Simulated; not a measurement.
# V_O (+1) in a 64-atom cell of CaO (Fm-3m)

Aim: the structure, spin and electronic states of V_O in CaO (Fm-3m) with charge +1. The model is a cell of 64 host atoms with 1 O taken out.

Program: an electronic-structure code. Level of theory: plane-wave PAW DFT, r2SCAN; relaxation and single points of a defect supercell at fixed charge in a uniform background. Results are calculated unless marked as measured.

## Step 1: The structure

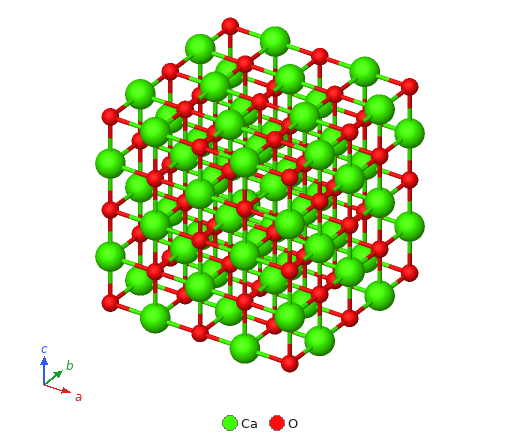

The cell as given, from a free direction (calcium green, oxygen red). Some periodic images of atoms are drawn too.

The cell holds 63 atoms: 32 Ca and 31 O. Cell: a = 9.591 Å, b = 9.591 Å, c = 9.591 Å, α = 90.0°, β = 90.0°, γ = 90.0°. It derives from CaO (space group Fm-3m). Nearest the centre at fractional (0.250, 0.500, 0.500): Ca28 at 2.40 Å, Ca56 at 2.40 Å, Ca25 at 2.40 Å, Ca12 at 2.40 Å, Ca19 at 2.40 Å, Ca27 at 2.40 Å, O30 at 3.39 Å, O61 at 3.39 Å. The cell carries charge +1.

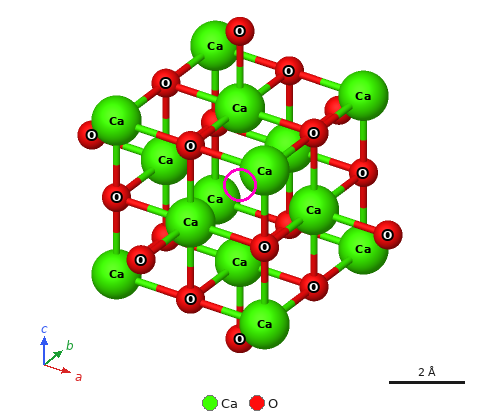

The atoms within 5 Å of the centre. A ring marks the centre wherever it is empty.

Screening for the image-charge correction: ε∞ = 3.85, ε0 = 16.67, computed on the host (DFPT, PBEsol, on the r2SCAN cell), and a cell off the functional's own equilibrium shifts the ionic part.

The cell's shortest repeat is 9.6 Å.

The total moment is held at 1 μB.

## Step 2: Relaxation, r2SCAN

Each atom starts 0.05 Å or so off its site in a random direction: a symmetric start keeps its symmetry, and would miss off-centre moves and Jahn–Teller distortions. Forces are taken at one point at (¼, ¼, ¼). The cell holds 1 electron fewer than the neutral one, with a uniform background that keeps it neutral on the whole. The electron count is odd, so at least one spin is unpaired; this run locks the moment at 1 μB.

Contents of qp1_M1.relax/input.yaml:

```yaml
crystal:
  lattice:
    - [9.59076955, 0.0, 0.0]
    - [0.0, 9.59076955, 0.0]
    - [0.0, 0.0, 9.59076955]
  atoms:
    - { symbol: Ca, position: [0.0, 0.0, 0.0] }
    - { symbol: Ca, position: [0.0, 0.25, 0.25] }
    - { symbol: Ca, position: [0.25, 0.0, 0.25] }
    - { symbol: Ca, position: [0.25, 0.25, 0.0] }
    - { symbol: O, position: [0.0, 0.0, 0.25] }
    - { symbol: O, position: [0.0, 0.25, 0.0] }
    - { symbol: O, position: [0.25, 0.0, 0.0] }
    - { symbol: O, position: [0.25, 0.25, 0.25] }
    - { symbol: Ca, position: [0.0, 0.0, 0.5] }
    - { symbol: Ca, position: [0.0, 0.25, 0.75] }
    - { symbol: Ca, position: [0.25, 0.0, 0.75] }
    - { symbol: Ca, position: [0.25, 0.25, 0.5] }
    - { symbol: O, position: [0.0, 0.0, 0.75] }
    - { symbol: O, position: [0.0, 0.25, 0.5] }
    - { symbol: O, position: [0.25, 0.0, 0.5] }
    - { symbol: O, position: [0.25, 0.25, 0.75] }
    - { symbol: Ca, position: [0.0, 0.5, 0.0] }
    - { symbol: Ca, position: [0.0, 0.75, 0.25] }
    - { symbol: Ca, position: [0.25, 0.5, 0.25] }
    - { symbol: Ca, position: [0.25, 0.75, 0.0] }
    - { symbol: O, position: [0.0, 0.5, 0.25] }
    - { symbol: O, position: [0.0, 0.75, 0.0] }
    - { symbol: O, position: [0.25, 0.5, 0.0] }
    - { symbol: O, position: [0.25, 0.75, 0.25] }
    - { symbol: Ca, position: [0.0, 0.5, 0.5] }
    - { symbol: Ca, position: [0.0, 0.75, 0.75] }
    - { symbol: Ca, position: [0.25, 0.5, 0.75] }
    - { symbol: Ca, position: [0.25, 0.75, 0.5] }
    - { symbol: O, position: [0.0, 0.5, 0.75] }
    - { symbol: O, position: [0.0, 0.75, 0.5] }
    - { symbol: O, position: [0.25, 0.75, 0.75] }
    - { symbol: Ca, position: [0.5, 0.0, 0.0] }
    - { symbol: Ca, position: [0.5, 0.25, 0.25] }
    - { symbol: Ca, position: [0.75, 0.0, 0.25] }
    - { symbol: Ca, position: [0.75, 0.25, 0.0] }
    - { symbol: O, position: [0.5, 0.0, 0.25] }
    - { symbol: O, position: [0.5, 0.25, 0.0] }
    - { symbol: O, position: [0.75, 0.0, 0.0] }
    - { symbol: O, position: [0.75, 0.25, 0.25] }
    - { symbol: Ca, position: [0.5, 0.0, 0.5] }
    - { symbol: Ca, position: [0.5, 0.25, 0.75] }
    - { symbol: Ca, position: [0.75, 0.0, 0.75] }
    - { symbol: Ca, position: [0.75, 0.25, 0.5] }
    - { symbol: O, position: [0.5, 0.0, 0.75] }
    - { symbol: O, position: [0.5, 0.25, 0.5] }
    - { symbol: O, position: [0.75, 0.0, 0.5] }
    - { symbol: O, position: [0.75, 0.25, 0.75] }
    - { symbol: Ca, position: [0.5, 0.5, 0.0] }
    - { symbol: Ca, position: [0.5, 0.75, 0.25] }
    - { symbol: Ca, position: [0.75, 0.5, 0.25] }
    - { symbol: Ca, position: [0.75, 0.75, 0.0] }
    - { symbol: O, position: [0.5, 0.5, 0.25] }
    - { symbol: O, position: [0.5, 0.75, 0.0] }
    - { symbol: O, position: [0.75, 0.5, 0.0] }
    - { symbol: O, position: [0.75, 0.75, 0.25] }
    - { symbol: Ca, position: [0.5, 0.5, 0.5] }
    - { symbol: Ca, position: [0.5, 0.75, 0.75] }
    - { symbol: Ca, position: [0.75, 0.5, 0.75] }
    - { symbol: Ca, position: [0.75, 0.75, 0.5] }
    - { symbol: O, position: [0.5, 0.5, 0.75] }
    - { symbol: O, position: [0.5, 0.75, 0.5] }
    - { symbol: O, position: [0.75, 0.5, 0.5] }
    - { symbol: O, position: [0.75, 0.75, 0.75] }
  host:
    repeats: [2, 2, 2]
    atoms:
      - { symbol: Ca, position: [0.0, 0.0, 0.0] }
      - { symbol: Ca, position: [0.0, 0.5, 0.5] }
      # ... 6 more atoms of the perfect host
total_charge: 1
basis:
  ecutwfc: 500
  xc_grid: 2
hamiltonian:
  xc: r2scan
  pseudopotentials: { kind: paw, paw: { folder: soft_1 } }
kpoints:
  mp_grid: { grid: [1, 1, 1], shift: [0.25, 0.25, 0.25] }
magnetization:
  spin_polarized: true
  initial_magnetization: 1
  spin_locking: { lock_magnetization: hard }
scf:
  occupations: { method: fixed }
  max_iter: 100
output:
  forces: true
  charged_corrections:
    epsilon: 3.85
    static_epsilon: 16.67
    defect_position: [0.25, 0.5, 0.5]
relax:
  f_tol: 0.02
  max_steps: 80
  random_displacement: { amplitude: 0.05, seed: 3884 }
checkpoint:
  write: "../qp1_M1.relax.run"
  compress: false
  write_wavefunctions: true
  write_every: 100000
```

Launch:

```sh
$ dft run input.yaml --threads 4 --pin off --max-ram 15073MiB --backend cpu --events-out ev --progress --plain --runs-dir out
```

Numbers of over 12 decimals in the logs are rounded to 6 here.

The program printed:

```text
[... repeated set-up lines and file paths are left out, and long positions are rounded to six places ...]
Warning: This run holds its total moment fixed (magnetization.spin_locking.lock_magnetization: hard) and mixes its density by anderson or broyden (scf.mixing.algorithm, typed or taken by auto). [...]
Engine: dft, aarch64-unknown-linux-gnu
Pseudopotentials: kind: paw
Pseudopotential: Ca, paw, valence charge 10, recommended cutoff 500 eV (meta_gga), soft_1/Ca.paw
Pseudopotential: O, paw, valence charge 6, recommended cutoff 500 eV (meta_gga), soft_1/O.paw
Functional definition: r2SCAN
  parameter k0 = 0.174
  parameter k1 = 0.065
  parameter a1 = 4.9479
  exchange = r2scan_x(k0 = k0, k1 = k1, a1 = a1)
  correlation = r2scan_c
Crystal: 63 atoms, lattice volume = 882.186 Å³
Basis set: ecut = 500 eV, 22335 PW (Γ), exchange–correlation on 144×144×144 points (8 copies of the dense FFT grid, shifted against one another)
Bands: 316, of which v1, the nominal top of the filled ones, is band 253 counted from 1 (252 counted from 0)
Symmetry: 1 space group operations
k-points: 1
Non-local potential: Ca, projectors of the file, l = 0: 3, l = 1: 2, l = 2: 2
Non-local potential: O, projectors of the file, l = 0: 2, l = 1: 2, l = 2: 1
PAW form: soft (Blöchl's): semilocal exchange-correlation on the pseudo side does not see the compensation charge
PAW frozen core: Ca, regenerated for the run's functional (the file was generated under x = pbe(κ = 0.804, μ = 0.219515), c = pbe(β = 0.066725))
PAW frozen core: O, regenerated for the run's functional (the file was generated under x = pbe(κ = 0.804, μ = 0.219515), c = pbe(β = 0.066725))
PAW one-centre angular grid: Ca, 302 points (default); XC on 160 Gauss nodes
PAW one-centre angular grid: O, 302 points (default); XC on 160 Gauss nodes
Initial density: superposition of atomic densities (chi_scale 0.1, normalization cell, long waves kept (reshape's long-wave potential 0.38 eV rms))
Starting moments: Σ|m| = 1 μB on 63 of 63 sites
Initial wavefunctions: pseudopotential atomic-orbital guess
Functional: x = r2scan, c = r2scan; τ floored in thin density (d = 2e-4 eV/Å³)
SCF iter   1: F=—  HF=-76052.635518 eV  |F-HF|=—  |Δ(HF+E_count)|=         —  Δρ=4.46e-2 (↑4.43e-2 ↓4.46e-2)  dr2=6.26e1  dr2_τ=3.60e-1  dr2_m=5.15e-2  M=1.000 μB ∫|m|=1.074 μB  β_m=1.20  ethr=3.10e-3  ⟨swp⟩=6.0  Hψ=1979  notcnv=0  defer=116
preconditioner: auto → Resta (q_TF=auto, 2.486 Å⁻¹)  ε∞=3.1  [insulator: Δε(μ)=0.490 eV  Ē_g=17.971 eV  n_scr=250 (ndim 8)  ℏωp=26.3 eV  f_vac=0.000  ε∞_Penn≈3.1]
spin=Collinear: Resta preconditioning applied to the charge; magnetization (m = ρ↑ − ρ↓) channel mixes plain (no charge-response kernel on spin).
SCF iter   2: F=—  HF=-76045.985660 eV  |F-HF|=—  |Δ(HF+E_count)|=    6.65e0  Δρ=1.90e-2 (↑1.90e-2 ↓1.89e-2)  dr2=1.33e1  dr2_τ=2.63e-1  dr2_m=3.31e-3  M=1.000 μB ∫|m|=1.111 μB  β_m=1.20  ethr=3.10e-3  ⟨swp⟩=3.5  Hψ=1195  notcnv=0  defer=115  κ⁻¹=1.0e0(r=1)
SCF iter   3: F=—  HF=-76045.476290 eV  |F-HF|=—  |Δ(HF+E_count)|=   5.09e-1  Δρ=1.22e-2 (↑1.22e-2 ↓1.22e-2)  dr2=5.86e0  dr2_τ=6.23e-2  dr2_m=1.89e-4  M=1.000 μB ∫|m|=1.069 μB  β_m=1.20  ethr=2.63e-3  ⟨swp⟩=3.5  Hψ=1004  notcnv=0  defer=114  κ⁻¹=3.6e-2(r=2)
SCF iter   4: F=—  HF=-76046.882246 eV  |F-HF|=—  |Δ(HF+E_count)|=    1.41e0  Δρ=4.69e-3 (↑4.69e-3 ↓4.69e-3)  dr2=6.64e-1  dr2_τ=1.11e-2  dr2_m=5.32e-4  M=1.000 μB ∫|m|=1.035 μB  β_m=1.20  ethr=1.16e-3  ⟨swp⟩=2.5  Hψ=1038  notcnv=0  defer=116  κ⁻¹=7.0e-3(r=3)
SCF iter   5: F=—  HF=-76047.085428 eV  |F-HF|=—  |Δ(HF+E_count)|=   2.03e-1  Δρ=2.89e-3 (↑2.89e-3 ↓2.89e-3)  dr2=1.62e-1  dr2_τ=4.46e-3  dr2_m=3.92e-5  M=1.000 μB ∫|m|=1.033 μB  β_m=1.20  ethr=1.32e-4  ⟨swp⟩=3.5  Hψ=1030  notcnv=0  defer=123  κ⁻¹=8.0e-4(r=4)
SCF iter   6: F=—  HF=-76047.137636 eV  |F-HF|=—  |Δ(HF+E_count)|=   5.22e-2  Δρ=5.28e-4 (↑5.28e-4 ↓5.15e-4)  dr2=5.84e-3  dr2_τ=1.76e-4  dr2_m=1.39e-4  M=1.000 μB ∫|m|=1.035 μB  β_m=1.20  ethr=3.20e-5  ⟨swp⟩=2.5  Hψ=916  notcnv=0  defer=122  κ⁻¹=1.2e-4(r=5)
SCF iter   7: F=—  HF=-76047.141717 eV  |F-HF|=—  |Δ(HF+E_count)|=   4.08e-3  Δρ=2.75e-4 (↑2.75e-4 ↓2.71e-4)  dr2=1.04e-3  dr2_τ=6.82e-5  dr2_m=7.31e-6  M=1.000 μB ∫|m|=1.033 μB  β_m=1.20  ethr=1.16e-6  ⟨swp⟩=2.0  Hψ=769  notcnv=0  defer=123  κ⁻¹=1.7e-5(r=6)
SCF iter   8: F=—  HF=-76047.142712 eV  |F-HF|=—  |Δ(HF+E_count)|=   9.95e-4  Δρ=1.74e-4 (↑1.73e-4 ↓1.74e-4)  dr2=3.73e-4  dr2_τ=2.67e-5  dr2_m=3.21e-6  M=1.000 μB ∫|m|=1.032 μB  β_m=1.20  ethr=2.07e-7  ⟨swp⟩=2.5  Hψ=993  notcnv=0  defer=123  κ⁻¹=4.1e-6(r=7)
SCF iter   9: F=—  HF=-76047.143346 eV  |F-HF|=—  |Δ(HF+E_count)|=   6.34e-4  Δρ=3.58e-5 (↑3.18e-5 ↓3.58e-5)  dr2=2.03e-5  dr2_τ=7.30e-7  dr2_m=2.71e-7  M=1.000 μB ∫|m|=1.032 μB  β_m=1.20  ethr=7.39e-8  ⟨swp⟩=2.0  Hψ=1027  notcnv=0  defer=123  κ⁻¹=3.5e-7(r=8)
SCF iter  10: F=—  HF=-76047.143343 eV  |F-HF|=—  |Δ(HF+E_count)|=   3.64e-6  Δρ=1.28e-5 (↑1.28e-5 ↓1.16e-5)  dr2=3.73e-6  dr2_τ=8.02e-8  dr2_m=4.31e-8  M=1.000 μB ∫|m|=1.032 μB  β_m=1.20  ethr=1.98e-9  ⟨swp⟩=3.5  Hψ=1620  notcnv=0  κ⁻¹=6.6e-7(r=8)
SCF iter  11: F=-76047.143345 eV  HF=-76047.143345 eV  |F-HF|=3.36e-7  |Δ(HF+E_count)|=   2.07e-6  Δρ=4.22e-6 (↑3.96e-6 ↓4.22e-6)  dr2=3.95e-7  dr2_τ=1.32e-8  dr2_m=3.83e-9  M=1.000 μB ∫|m|=1.032 μB  ethr=7.38e-10  ⟨swp⟩=3.0  Hψ=1490  notcnv=0
SCF 1 converged in 11 iterations: F = -76047.143345 eV  dr2 = 3.95e-7
  greatest PAW one-centre occupation: 0.995 electrons in one spin orbital (limit 2), on the Ca atom at site 27 (counted from 0), in its partial waves of l = 0
relax step   1: F+E_penalty+E_count = -76047.14334498 eV  Δ(F+E_penalty+E_count) = +0.000e0 eV  max|allowed force component| = 2.032e0 eV/Å  Δτ_max = 0.0000 Å  (11 SCF iters, dr2 threshold 1.00e-5 eV, accepted)
[... the SCF cycles and remarks between the steps are left out from here to the last step ...]
relax step   2: F+E_penalty+E_count = -76048.22729596 eV  Δ(F+E_penalty+E_count) = -1.084e0 eV  max|allowed force component| = 7.037e-1 eV/Å  Δτ_max = 0.1953 Å  (7 SCF iters, dr2 threshold 1.00e-4 eV, accepted)
relax step   3: F+E_penalty+E_count = -76048.47879135 eV  Δ(F+E_penalty+E_count) = -2.515e-1 eV  max|allowed force component| = 2.541e-2 eV/Å  Δτ_max = 0.0521 Å  (7 SCF iters, dr2 threshold 3.09e-5 eV, accepted)
relax step   4: F+E_penalty+E_count = -76048.47879324 eV  Δ(F+E_penalty+E_count) = -1.890e-6 eV  max|allowed force component| = 2.617e-2 eV/Å  Δτ_max = 0.0000 Å  (5 SCF iters, accepted)
SCF iter   1: F=—  HF=-76048.477148 eV  |F-HF|=—  |Δ(HF+E_count)|=         —  Δρ=1.02e-4 (↑1.02e-4 ↓1.02e-4)  dr2=3.24e-4  dr2_τ=1.06e-3  dr2_m=2.58e-7  M=1.000 μB ∫|m|=1.030 μB  β_m=1.20  ethr=8.19e-7  ⟨swp⟩=6.0  Hψ=1632  notcnv=0  defer=122
SCF iter   2: F=—  HF=-76048.477896 eV  |F-HF|=—  |Δ(HF+E_count)|=   7.47e-4  Δρ=6.61e-5 (↑6.56e-5 ↓6.61e-5)  dr2=1.45e-4  dr2_τ=2.62e-6  dr2_m=2.70e-8  M=1.000 μB ∫|m|=1.030 μB  β_m=1.20  ethr=6.41e-8  ⟨swp⟩=2.0  Hψ=1183  notcnv=0  defer=122  κ⁻¹=1.0e0(r=1)
SCF iter   3: F=—  HF=-76048.477875 eV  |F-HF|=—  |Δ(HF+E_count)|=   2.04e-5  Δρ=3.55e-5 (↑3.55e-5 ↓3.52e-5)  dr2=3.87e-5  dr2_τ=7.43e-7  dr2_m=1.37e-8  M=1.000 μB ∫|m|=1.030 μB  β_m=1.20  ethr=2.87e-8  ⟨swp⟩=2.0  Hψ=802  notcnv=0  defer=114  κ⁻¹=3.5e-2(r=2)
SCF iter   4: F=—  HF=-76048.479296 eV  |F-HF|=—  |Δ(HF+E_count)|=   1.42e-3  Δρ=1.38e-5 (↑1.38e-5 ↓1.37e-5)  dr2=5.04e-6  dr2_τ=1.16e-7  dr2_m=2.76e-9  M=1.000 μB ∫|m|=1.030 μB  β_m=1.20  ethr=7.65e-9  ⟨swp⟩=2.0  Hψ=947  notcnv=0  defer=114  κ⁻¹=1.3e-3(r=3)
SCF iter   5: F=—  HF=-76048.479297 eV  |F-HF|=—  |Δ(HF+E_count)|=   5.71e-7  Δρ=5.64e-6 (↑5.43e-6 ↓5.64e-6)  dr2=8.80e-7  dr2_τ=1.91e-8  dr2_m=3.15e-9  M=1.000 μB ∫|m|=1.030 μB  β_m=1.20  ethr=9.97e-10  ⟨swp⟩=2.0  Hψ=696  notcnv=0  defer=114  κ⁻¹=2.6e-4(r=4)
SCF iter   6: F=—  HF=-76048.479297 eV  |F-HF|=—  |Δ(HF+E_count)|=   7.74e-8  Δρ=2.07e-6 (↑1.98e-6 ↓2.07e-6)  dr2=7.53e-8  dr2_τ=3.13e-9  dr2_m=2.52e-9  M=1.000 μB ∫|m|=1.030 μB  β_m=1.20  ethr=1.98e-11  ⟨swp⟩=2.0  Hψ=1884  notcnv=0  κ⁻¹=6.9e-5(r=5)
SCF iter   7: F=-76048.479297 eV  HF=-76048.479297 eV  |F-HF|=1.44e-8  |Δ(HF+E_count)|=   1.02e-8  Δρ=1.34e-6 (↑1.34e-6 ↓1.33e-6)  dr2=2.32e-8  dr2_τ=1.24e-9  dr2_m=1.94e-10  M=1.000 μB ∫|m|=1.030 μB  ethr=1.49e-11  ⟨swp⟩=3.0  Hψ=1366  notcnv=0
SCF 5 converged in 7 iterations: F = -76048.479297 eV  dr2 = 2.32e-8
relax step   5: F+E_penalty+E_count = -76048.47929704 eV  Δ(F+E_penalty+E_count) = -5.038e-4 eV  max|allowed force component| = 1.198e-3 eV/Å  Δτ_max = 0.0026 Å  (7 SCF iters, accepted)
NSCF: frozen V_eff on 1 k-points
the band table was solved once a step of the walk had ended and its energy, with any forces and stress, was formed, with the checks that follow a solve (2794 applications of the Hamiltonian). They found nothing against the state; [...]
iter 1 solved again at ethr=4.61e-12 eV; its pass at ethr=3.10e-3 eV (dr2=2.33e-8 eV) is discarded
SCF iter   1: F=—  HF=-76048.479297 eV  |F-HF|=—  |Δ(HF+E_count)|=         —  Δρ=1.34e-6 (↑1.34e-6 ↓1.33e-6)  dr2=2.33e-8  dr2_τ=1.25e-9  dr2_m=1.91e-10  M=1.000 μB ∫|m|=1.030 μB  β_m=1.20  ethr=4.61e-12  ⟨swp⟩=1.0  Hψ=1758  notcnv=0
SCF iter   2: F=-76048.479297 eV  HF=-76048.479297 eV  |F-HF|=1.17e-8  |Δ(HF+E_count)|=   5.33e-9  Δρ=9.74e-7 (↑9.72e-7 ↓9.74e-7)  dr2=1.32e-8  dr2_τ=6.62e-10  dr2_m=6.74e-12  M=1.000 μB ∫|m|=1.030 μB  ethr=4.61e-12  ⟨swp⟩=3.0  Hψ=1159  notcnv=0
SCF 6 converged in 2 iterations: F = -76048.479297 eV  dr2 = 1.32e-8
NSCF: frozen V_eff on 1 k-points
the band table was solved once a step of the walk had ended and its energy, with any forces and stress, was formed, with the checks that follow a solve (1889 applications of the Hamiltonian). They found nothing against the state; [...]
SCF converged after 2 iterations
Stability not checked: this state was not tested for a lower state beside it, because the mixer in use, unlike msr1, does not test its closes by its own steps (another_mixer; see scf.mixing.algorithm and scf.lower_state_search)
Magnetization: 1.0000 μB (253.0000 up, 252.0000 down)
Absolute magnetization: 1.0323 μB (∫|ρ↑−ρ↓|, with the PAW one-centre terms)
Spin contamination: 0.0010 ħ² per cell (⟨S²⟩ above its minimum at these occupations)
Per-site moments (μB) at R_I (Å): [(-6.135811208499055e-6, 0.985555), (-0.00018119, 0.988564), (0.000282209, 0.980123), [... 60 left out ...]
Free energy (F): -76048.479297 eV
Harris-Foulkes:  -76048.479297 eV  (|F-HF|=1.17e-8)
Internal energy: -76048.479297 eV  (E = F + TS)
E sigma→0 (E₀):  -76048.479297 eV
Fermi energy:    9.165701 (↑ 9.165701, ↓ 7.173097) eV
--- Per-component energies (eV) ---
  E_band       = -3651.053608
  E_kinetic    = 13473.859659
  E_local      = -28781.650669  (includes V_loc(G=0)·N_el)
  E_nonlocal   = 4468.277675
  E_hartree    = 9630.001426
  E_xc         = -6325.228767
  E_vxc        = -9005.650624  (∫ρ·V_xc dr)
  E_paw        = -32979.886320  (= ΣΔE_a)
  E_vpaw       = -3618.941213  (= ΣTr[D̂ρ^β])
  E_aug_tail   = 0.008263  (compensation charges beyond the density's cutoff)
  E_vtau       = 553.040223  (kinetic-family band-sum trace: ∫τ·v_τ [+ j·A + Jᵃ·Aᵃ] dr)
  E_ewald      = -35525.809091
  E_core_change = -8.051472  (= ΣΔE_core)
  E_smearing   = -0.000000  (= −TS)
  E_closure    = 0.000000  (closes the sum)
  E_deformation_potential = 19.207429  (in the stress; not in F)
  Σ components = -76048.479297   (vs F -76048.479297, Δ=0.00e0)
--- Forces (eV/Å), atoms counted from 1 ---
  atom   1  Ca    -0.00017069    -0.00226824    -0.00132423
  atom   2  Ca    -0.00021467    -0.00216699    -0.00120044
  [... 9 atoms left out ...]
  atom  12  Ca    -0.00062248    -0.00190254    -0.00071564
  [... 6 atoms left out ...]
  atom  19  Ca    -0.00091132    -0.00103455    -0.00063669
  [... 4 atoms left out ...]
  atom  24  O     -0.00019580    -0.00238806    -0.00096797
  atom  25  Ca    -0.00001944    -0.00248025    -0.00204320
  [... 1 atom left out ...]
  atom  27  Ca     0.00082952    -0.00130446    -0.00213901
  atom  28  Ca     0.00023405    -0.00326534    -0.00076849
  atom  29  O      0.00017384    -0.00241752    -0.00110608
  atom  30  O     -0.00008907    -0.00226584    -0.00127916
  atom  31  O     -0.00000440    -0.00229581    -0.00123080
  [... 24 atoms left out ...]
  atom  56  Ca    -0.00075874    -0.00145559    -0.00070286
  [... 7 atoms left out ...]
  max |Σ_I F_I| component: 1.41e-1 eV/Å
--- Charged-cell corrections in eV (Makov–Payne, q = +1.000 e, ε = 16.670) ---
  F (periodic)     = -76048.479297  (uncorrected; the corrections below are reported, never added to it)
  E_corr1          = +0.127773  (monopole, q²α_M/2εL)
  F Makov-Payne    = -76048.351524  (F + E_corr1; no measured alignment; for a localised charge, not one spread in a band: unchecked)
  no potential alignment in this run, which stands beside a crystal: run the host's input off dft write-host-input, and read the two finished runs by dft place-levels (neither reads a slab, a wire or a sheet, whose cell leaves a vacuum)
--- Band table (eV) ---
  k-point 0 ↑: bands = ["-31.8055", "-31.7838", "-31.7837", "-31.7829", [... 308 left out ...] "15.5636", "15.5636", "15.5646", "15.6192"]
  k-point 0 ↓: bands = ["-31.7754", "-31.7544", "-31.7543", "-31.7533", [... 308 left out ...] "15.5689", "15.5703", "15.5703", "15.6209"]
--- Relaxed structure (5 steps of the walk, 5 accepted, 0 SCFs on fresh bases) ---
  F+E_penalty+E_count = -76048.47929704 eV   max|allowed force component| = 1.198e-3 eV/Å
  atoms:
    - { symbol: Ca, position: [-0.000836, 0.000400, 0.000208] }
    - { symbol: Ca, position: [-7.854291173198998e-5, 0.250290, 0.250096] }
    [... 9 atoms left out ...]
    - { symbol: Ca, position: [0.250023, 0.238774, 0.500204] }
    [... 6 atoms left out ...]
    - { symbol: Ca, position: [0.250030, 0.500410, 0.238544] }
    [... 4 atoms left out ...]
    - { symbol: O, position: [0.250050, 0.748746, 0.251941] }
    - { symbol: Ca, position: [-0.011645, 0.500430, 0.500221] }
    [... 1 atom left out ...]
    - { symbol: Ca, position: [0.250068, 0.500479, 0.761956] }
    - { symbol: Ca, position: [0.250082, 0.762169, 0.500270] }
    - { symbol: O, position: [0.001746, 0.500429, 0.748536] }
    - { symbol: O, position: [0.001757, 0.748748, 0.500227] }
    - { symbol: O, position: [0.250062, 0.748773, 0.748561] }
    [... 24 atoms left out ...]
    - { symbol: Ca, position: [0.511759, 0.500485, 0.500273] }
    [... 7 atoms left out ...]
```

It took 4 min on 4 threads of Arm Neoverse V2, shared host; peak memory 3.9 GiB.

(Part 1 of 2 ends here.)

[Logs are printed without paths, hosts, clocks, repeated set-up lines and the standing remarks that a program may print on its own settings, such as how far it seeks lower states.]

[Hosts, paths, dates, database ids (printed as entryN), source tags and the programs' standing remarks are cut or masked in the printed files.]

[A defect's name tells the site on which it was built; relaxed atoms can leave that site.]

[For some hosts the program warned that the k-mesh of the response run may be too coarse for force constants and the static dielectric constant; such warnings are not shown here.]
